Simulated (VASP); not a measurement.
# SmSb with r2SCAN + rVV10 + U: from relaxation to properties, part 2 of 11

Aim: relax SmSb, then compute properties on the relaxed cell. The start is a cell from a database of measured crystal structures.

VASP 6.6.1, plane waves and PAW; the level of theory is named at each step.

So far: Starting point; Magnetic order: ferromagnetic.

## 2. Magnetic order: ferromagnetic (continued)

Level of this step: r2SCAN with rVV10, DFT+U (Sm f 7 eV), spin-polarised from a ferromagnetic start (one magnetic atom a cell); plane waves and PAW (Sm, Sb) (VASP).

Parts of OUTCAR (step 2):

```text
ion  position               nearest neighbor table
   1  0.500  0.500  0.500-   2 3.13   2 3.13   2 3.13   2 3.13   2 3.13   2 3.13
   2  0.000  0.000  0.000-   1 3.13   1 3.13   1 3.13   1 3.13   1 3.13   1 3.13

  LATTYP: Found a face centered cubic cell.
 ALAT       =     6.2680000000

 Subroutine GETGRP returns: Found 48 space group operations
 (whereof 48 operations were pure point group operations)

The static configuration has the point symmetry O_h .

 Found     16 irreducible k-points:

   k-points           NKPTS =     16   k-points in BZ     NKDIM =     16   number of bands    NBANDS=     20

   dimension x,y,z NGX =    32 NGY =   32 NGZ =   32
   dimension x,y,z NGXF=    64 NGYF=   64 NGZF=   64

   ENCUT  =  450.0 eV  33.07 Ry    5.75 a.u.   7.67  7.67  7.67*2*pi/ulx,y,z

   NELECT =      21.0000    total number of electrons

 k-points in reciprocal lattice and weights: Automatic mesh
   0.00000000  0.00000000  0.00000000       0.005
   0.16666667  0.00000000  0.00000000       0.037
   0.33333333  0.00000000  0.00000000       0.037
   0.50000000  0.00000000  0.00000000       0.019
   0.16666667  0.16666667  0.00000000       0.028
   0.33333333  0.16666667  0.00000000       0.111
   0.50000000  0.16666667  0.00000000       0.111
  -0.33333333  0.16666667  0.00000000       0.111
  -0.16666667  0.16666667  0.00000000       0.056
[...]
-0.33333333  0.33333333  0.16666667       0.111
  -0.33333333  0.50000000  0.16666667       0.056

atom =   1  type =  1  l = 3

 onsite density matrix

spin component  1

  0.9347  0.0000 -0.0336 -0.0000 -0.0000 -0.0000  0.0000
  0.0000 -0.0001 -0.0000 -0.0000  0.0000  0.0000  0.0000
 -0.0336 -0.0000  0.9521 -0.0000 -0.0000 -0.0000  0.0000
 -0.0000 -0.0000 -0.0000  0.9087 -0.0000 -0.0000  0.0000
 -0.0000  0.0000 -0.0000 -0.0000  0.9521  0.0000  0.0336
 -0.0000  0.0000 -0.0000 -0.0000  0.0000  0.9782 -0.0000
  0.0000  0.0000  0.0000  0.0000  0.0336 -0.0000  0.9347

spin component  2

  0.0013 -0.0000  0.0004 -0.0000  0.0000 -0.0000  0.0000
 -0.0000  0.0001 -0.0000  0.0000 -0.0000  0.0000  0.0000
  0.0004 -0.0000  0.0011 -0.0000 -0.0000  0.0000 -0.0000
 -0.0000  0.0000 -0.0000  0.0016  0.0000  0.0000  0.0000
  0.0000 -0.0000 -0.0000  0.0000  0.0011  0.0000 -0.0004
 -0.0000  0.0000  0.0000  0.0000  0.0000  0.0007 -0.0000
  0.0000  0.0000 -0.0000  0.0000 -0.0004 -0.0000  0.0013

 occupancies and eigenvectors

  o = -0.0001  v =  0.0000  1.0000  0.0000  0.0000  0.0000 -0.0000 -0.0000  0.0000  0.0000  0.0000  0.0000  0.0000  0.0000  0.0000      0.0000  0.0000  0.0000  0.0000  0.0000  0.0000  0.0000  0.0000  0.0000  0.0000  0.0000  0.0000  0.0000  0.0000
  o =  0.0001  v =  0.0000  0.0000  0.0000  0.0000  0.0000  0.0000  0.0000 -0.0000  1.0000  0.0000 -0.0000  0.0000 -0.0000 -0.0000      0.0000  0.0000  0.0000  0.0000  0.0000  0.0000  0.0000  0.0000  0.0000  0.0000  0.0000  0.0000  0.0000  0.0000
  o =  0.0007  v =  0.0000  0.0000  0.0000  0.0000  0.0000  0.0000  0.0000 -0.0099 -0.0000  0.0128 -0.0000  0.7905  0.0001  0.6123      0.0000  0.0000  0.0000  0.0000  0.0000  0.0000  0.0000  0.0000  0.0000  0.0000  0.0000  0.0000  0.0000  0.0000
  o =  0.0007  v =  0.0000  0.0000  0.0000  0.0000  0.0000  0.0000  0.0000  0.6123  0.0000 -0.7905 -0.0000  0.0128  0.0001  0.0099      0.0000  0.0000  0.0000  0.0000  0.0000  0.0000  0.0000  0.0000  0.0000  0.0000  0.0000  0.0000  0.0000  0.0000
  o =  0.0007  v =  0.0000  0.0000  0.0000  0.0000  0.0000  0.0000  0.0000  0.0001 -0.0000 -0.0001  0.0000  0.0001 -1.0000  0.0000      0.0000  0.0000  0.0000  0.0000  0.0000  0.0000  0.0000  0.0000  0.0000  0.0000  0.0000  0.0000  0.0000  0.0000
  o =  0.0016  v =  0.0000  0.0000  0.0000  0.0000  0.0000  0.0000  0.0000 -0.0001 -0.0000 -0.0001 -1.0000 -0.0000 -0.0000  0.0000      0.0000  0.0000  0.0000  0.0000  0.0000  0.0000  0.0000  0.0000  0.0000  0.0000  0.0000  0.0000  0.0000  0.0000
  o =  0.0016  v =  0.0000  0.0000  0.0000  0.0000  0.0000  0.0000  0.0000  0.7906 -0.0000  0.6124 -0.0001  0.0001 -0.0000 -0.0001      0.0000  0.0000  0.0000  0.0000  0.0000  0.0000  0.0000  0.0000  0.0000  0.0000  0.0000  0.0000  0.0000  0.0000
  o =  0.0016  v =  0.0000  0.0000  0.0000  0.0000  0.0000  0.0000  0.0000  0.0001 -0.0000  0.0001  0.0000 -0.6124 -0.0000  0.7906      0.0000  0.0000  0.0000  0.0000  0.0000  0.0000  0.0000  0.0000  0.0000  0.0000  0.0000  0.0000  0.0000  0.0000
  o =  0.9087  v =  0.0001 -0.0000  0.0001  0.9999 -0.0062 -0.0000  0.0080  0.0000  0.0000  0.0000  0.0000  0.0000  0.0000  0.0000      0.0000  0.0000  0.0000  0.0000  0.0000  0.0000  0.0000  0.0000  0.0000  0.0000  0.0000  0.0000  0.0000  0.0000
  o =  0.9087  v =  0.7906 -0.0000  0.6124 -0.0001  0.0030  0.0000 -0.0039  0.0000  0.0000  0.0000  0.0000  0.0000  0.0000  0.0000      0.0000  0.0000  0.0000  0.0000  0.0000  0.0000  0.0000  0.0000  0.0000  0.0000  0.0000  0.0000  0.0000  0.0000
  o =  0.9087  v = -0.0039 -0.0000 -0.0030  0.0101  0.6123  0.0000 -0.7905  0.0000  0.0000  0.0000  0.0000  0.0000  0.0000  0.0000      0.0000  0.0000  0.0000  0.0000  0.0000  0.0000  0.0000  0.0000  0.0000  0.0000  0.0000  0.0000  0.0000  0.0000
  o =  0.9782  v =  0.0031  0.0000 -0.0039  0.0000 -0.7896 -0.0496 -0.6116  0.0000  0.0000  0.0000  0.0000  0.0000  0.0000  0.0000      0.0000  0.0000  0.0000  0.0000  0.0000  0.0000  0.0000  0.0000  0.0000  0.0000  0.0000  0.0000  0.0000  0.0000
  o =  0.9782  v = -0.6124 -0.0000  0.7906 -0.0000 -0.0039 -0.0003 -0.0030  0.0000  0.0000  0.0000  0.0000  0.0000  0.0000  0.0000      0.0000  0.0000  0.0000  0.0000  0.0000  0.0000  0.0000  0.0000  0.0000  0.0000  0.0000  0.0000  0.0000  0.0000
  o =  0.9782  v = -0.0000  0.0000  0.0000  0.0000 -0.0392  0.9988 -0.0304  0.0000  0.0000  0.0000  0.0000  0.0000  0.0000  0.0000      0.0000  0.0000  0.0000  0.0000  0.0000  0.0000  0.0000  0.0000  0.0000  0.0000  0.0000  0.0000  0.0000  0.0000

 average (electrostatic) potential at core
       1 -44.0444       2 -92.1566

 E-fermi :   3.9265

 spin component 1
 k-point     1 :       0.0000    0.0000    0.0000
  band No.  band energies     occupation
    ...
      7       2.1451      1.00000
      8       2.1451      1.00000
      9       3.1214      1.00000
     10       3.1214      1.00000
     11       3.1216      1.00000
     12       5.7994      0.00000
     13       5.7994      0.00000
     14       5.7995      0.00000
     15       6.5804      0.00000
     16       6.5804      0.00000
    ...

 k-point     2 :       0.1667    0.0000    0.0000
  band No.  band energies     occupation
    ...
      7       2.1281      1.00000
      8       2.1458      1.00000
      9       2.8258      1.00000
     10       3.0987      1.00000
     11       3.0988      1.00000
     12       4.2601      0.00000
     13       4.6602      0.00000
     14       4.6603      0.00000
     15       7.0521      0.00000
     16       7.0522      0.00000
    ...

 k-point     3 :       0.3333    0.0000    0.0000
  band No.  band energies     occupation
    ...
     10       2.9920      1.00000
     11       2.9920      1.00000
     12       3.5690      1.00000
     13       3.7377      1.00000
     14       3.7379      1.00000
     15       7.6699      0.00000
     16       8.1000      0.00000
     17       8.1001      0.00000
     18      10.5778      0.00000
     19      11.1302      0.00000
    ...

 k-point     4 :       0.5000    0.0000    0.0000
  band No.  band energies     occupation
    ...
     10       2.8677      1.00000
     11       2.8677      1.00000
     12       3.4835      1.00000
     13       3.5042      1.00000
     14       3.5044      1.00000
     15       8.7323      0.00000
     16       8.9915      0.00000
     17       8.9917      0.00000
     18       9.2460      0.00000
     19      10.8242      0.00000
    ...

 k-point     5 :       0.1667    0.1667    0.0000
  band No.  band energies     occupation
    ...
      8       2.1285      1.00000
      9       2.6117      1.00000
     10       3.1366      1.00000
     11       3.1366      1.00000
     12       3.9223      0.54739
     13       4.9572      0.00000
     14       4.9572      0.00000
     15       5.9332      0.00000
     16       7.5183      0.00000
     17       8.1702      0.00000
    ...

 k-point     6 :       0.3333    0.1667    0.0000
  band No.  band energies     occupation
    ...
      9       2.1201      1.00000
     10       3.0643      1.00000
     11       3.1435      1.00000
     12       3.5930      1.00000
     13       3.9020      0.75593
     14       4.2053      0.00000
     15       6.3713      0.00000
     16       8.2750      0.00000
     17       8.7088      0.00000
     18       9.6687      0.00000
    ...

  Total        2.4461783      2.4461783      2.4461783     -0.0000000      0.0000000      0.0000000
  in kB       63.6607463     63.6607463     63.6607463     -0.0000000      0.0000000      0.0000000
  external PRESSURE =      63.6607463 kB  Pullay stress =       0.0000000 kB

  energy-cutoff  :      450.00
  volume of cell :       61.56
      direct lattice vectors                 reciprocal lattice vectors
     0.000000000  3.134000000  3.134000000    -0.159540523  0.159540523  0.159540523
     3.134000000  0.000000000  3.134000000     0.159540523 -0.159540523  0.159540523
     3.134000000  3.134000000  0.000000000     0.159540523  0.159540523 -0.159540523

 POSITION                                       TOTAL-FORCE (eV/Angst)
 -----------------------------------------------------------------------------------
      3.13400      3.13400      3.13400        -0.000000     -0.000000      0.000000
      0.00000      0.00000      0.00000         0.000000      0.000000     -0.000000
 -----------------------------------------------------------------------------------
    total drift:                               -0.000000     -0.000000      0.000000

  FREE ENERGIE OF THE ION-ELECTRON SYSTEM (eV)
  ---------------------------------------------------
  free  energy   TOTEN  =       -62.5845513314 eV

  energy  without entropy=      -62.5795023854  energy(sigma->0) =      -62.58202686

 total charge
# of ion       s       p       d       f       tot
--------------------------------------------------
    1        2.049   5.729   0.372   5.661  13.811
    2        1.131   1.419   0.011   0.000   2.561
--------------------------------------------------
tot          3.180   7.148   0.383   5.661  16.372

 magnetization (x)
# of ion       s       p       d       f       tot
--------------------------------------------------
    1       -0.031  -0.164   0.054   5.647   5.505
    2       -0.013  -0.042   0.002   0.000  -0.053
--------------------------------------------------
tot         -0.044  -0.207   0.056   5.647   5.453

[... 6 further parts left out ...]
```

The k-mesh is coarse for a metal. DFT+U on an f shell has many metastable occupations, and no search among them was made. The PAW data sets were made with PBE, which is usual practice but a small mismatch for other functionals. At this level the cell is under a pressure of 6.4 GPa, so at these settings it is away from equilibrium.

Numbers from this step:

```yaml
scf_cycles: 34
electrons: 21
bands: 20
irreducible_k_points: 16
symmetry_operations: 48
free_energy_toten: -62.5846 eV
energy_at_zero_smearing: -62.5820 eV
fermi_energy: 3.926 eV
pressure: 6.366 GPa
moment_of_the_cell_from_the_last_line_of_the_log: 5.787 μB
metallic: yes
```

Spin moment in the PAW sphere by atom:

| atom | spin moment in the PAW sphere (μB) |
| --- | --- |
| Sm1 | 5.50 |
| Sb2 | -0.05 |

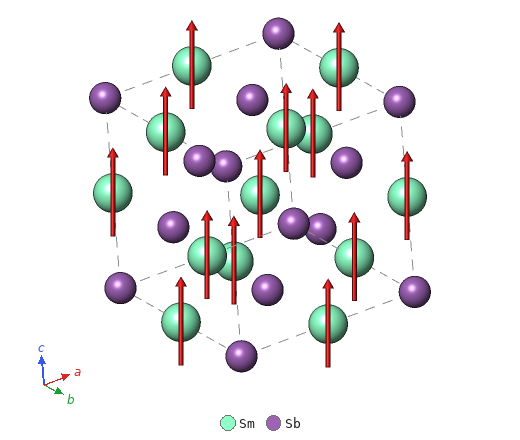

Spin moment in the PAW sphere as arrows, the longest 5.50 μB. Up and down stand for the sign. Arrows give size and sign along the axis of quantisation, drawn up and down the page. Some periodic images of atoms are drawn too.

The run ends ferromagnetic with a largest moment of 5.50 μB, and the mesh shows no gap.

Wall times in the study that this comes from, which may hold more runs than are used here (VASP, r2SCAN+U+rVV10, spin-polarised, SmSb, cutoff 450 eV), all on 4 MPI ranks of Intel Xeon Platinum 8488C (Sapphire Rapids), shared host:

| run | atoms | k-mesh | runs | wall time |
| --- | --- | --- | --- | --- |
| SCF | 2 | 6×6×6 | 1 | 2.8 min |
| SCF | 4 | 6×6×6 | 1 | 20 min |
| SCF | 4 | 5×5×4 | 1 | 5.5 min |
| cell relaxation | 4 | 5×5×4 | 2 | 12 to 23 min each |

(Continued in part 3 of 11.)

[Lines on the potential files, build, host, timing and source positions are cut from VASP's logs without a mark.]

[Logs are printed without paths, hosts, clocks, repeated set-up lines and the standing remarks that a program may print on its own settings, such as how far it seeks lower states.]

[Hosts, paths, dates, database ids (printed as entryN), source tags and the programs' standing remarks are cut or masked in the printed files.]

[A measured line is paired with the nearest computed mode of its activity, which favours agreement.]

[In band tables of VASP the shares of atoms and orbitals are scaled to a sum of 1 inside the atoms' spheres.]
